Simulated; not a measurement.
# Absorption coefficient of AgI

AgI in the cubic space group F4̄3m, with a = 6.473 Å. The program computed the response with PBE, from independent transitions between the bands, on a mesh of 8 × 8 × 8 k-points, with Gaussian lines of 0.25 eV full width. The curve follows from the dielectric function.

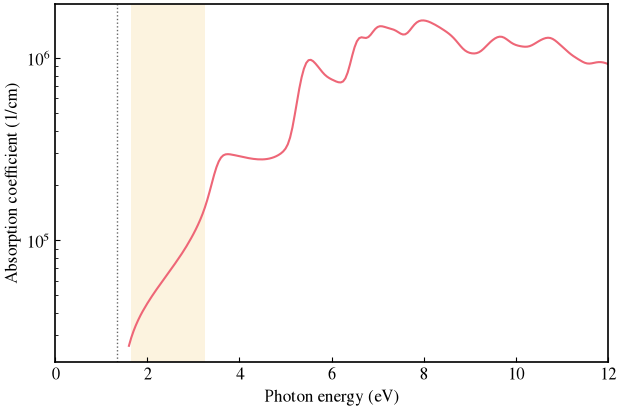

The dotted line marks the smallest vertical gap on the mesh, 1.34 eV. The absorption curve is drawn from 1.6 eV on, since nearer the gap the width of the lines shapes it. At 2.5 eV the coefficient is 68000 per cm, so the intensity falls to 1/e within 146 nm. Visible light is shaded.

Small bumps, above all near the onset, can be left over from the k-mesh. Excitons are missing, so measured absorption is stronger near its onset. Local fields are left out too. Two errors of the gap work against each other: PBE as a rule makes it too small, and leaving out spin–orbit coupling, which is sizeable for I, as a rule makes it too large.

The run (SCF and optical response, PBE, AgI, 2 atoms, k-mesh 6×6×6, cutoff 420 eV, dense mesh 8×8×8) took 8.6 s on 4 threads of Intel Xeon Platinum 8559C (Emerald Rapids), shared host.
